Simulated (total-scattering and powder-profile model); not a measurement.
# CrPbO₃: G(r) from the crystal structure

CrPbO₃, cubic, space group Pm3̄m (No. 221), a = 3.917 Å (computed by DFT). Total scattering of X-rays by this structure would give the G(r) below, computed and cut at Q = 25 Å⁻¹.

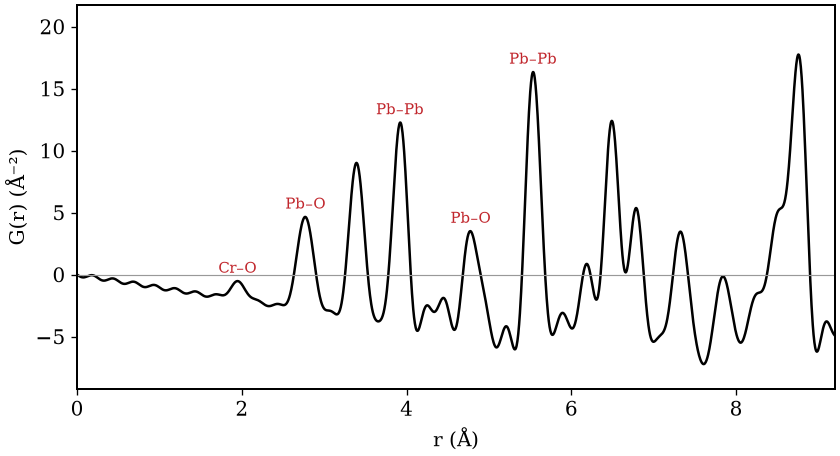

The first peak, at 1.95 Å, comes from Cr–O pairs: in the structure Cr has six O neighbours at 1.96 Å. Next come O–O pairs at 2.77 Å and Pb–O pairs at 2.77 Å. With X-rays a pair counts by the product of its electrons: Pb–Pb weighs 105 times as much as O–O. Below the first distance there are no pairs, so G(r) falls along −4πρ₀r, here with ρ₀ = 0.083 atoms/Å³; the ripples on that line and between the peaks come from the cut at Q = 25 Å⁻¹.

```
 pair  distance (Å)  neighbours per first atom
 Cr–O          1.96                          6
  O–O          2.77                          8
 Pb–O          2.77                         12
Cr–Pb          3.39                          8
Cr–Cr          3.92                          6
  O–O          3.92                          6
Pb–Pb          3.92                          6
```
